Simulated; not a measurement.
# ZnO: the dielectric function

Zincite (ZnO), space group P6₃mc (No. 186), a = 3.249 Å and c = 5.206 Å. The program computed the response with LDA, from independent transitions between the bands, on a mesh of 12 × 12 × 6 k-points, with Gaussian lines of 0.17 eV full width.

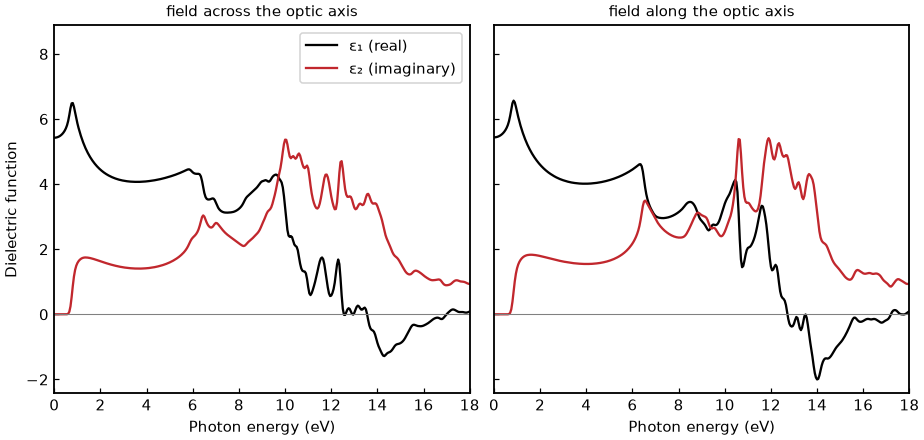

The curve of ε₁ starts from ε∞ = 5.43 with the field across the optic axis, which gives a refractive index of 2.33 for light well below the gap. ε₂ is largest at 10.0 eV, where it reaches 5.37, with further clear peaks at 11.8, 12.4 and 13.6 eV. With the field along the optic axis, ε₁ starts from 5.44 (an index of 2.33). ε₂ is largest at 11.9 eV (5.41) and almost as large at 10.6 eV, with further clear peaks at 12.3 and 13.7 eV. ε₁ first turns negative at 12.7 eV. The smallest vertical gap on the mesh is 0.74 eV.

Small bumps, above all near the onset, can be left over from the k-mesh. Excitons are missing, so measured absorption is stronger near its onset. Local fields are left out too. The gap of LDA is as a rule too small: direct transitions that show just above it here may need more energy in the real crystal.

Cost of the run (SCF and optical response, LDA, ZnO, 4 atoms, k-mesh 8×8×5, cutoff 420 eV, dense mesh 12×12×6): 43 s of wall time on 4 threads of Arm Neoverse V2, shared host.
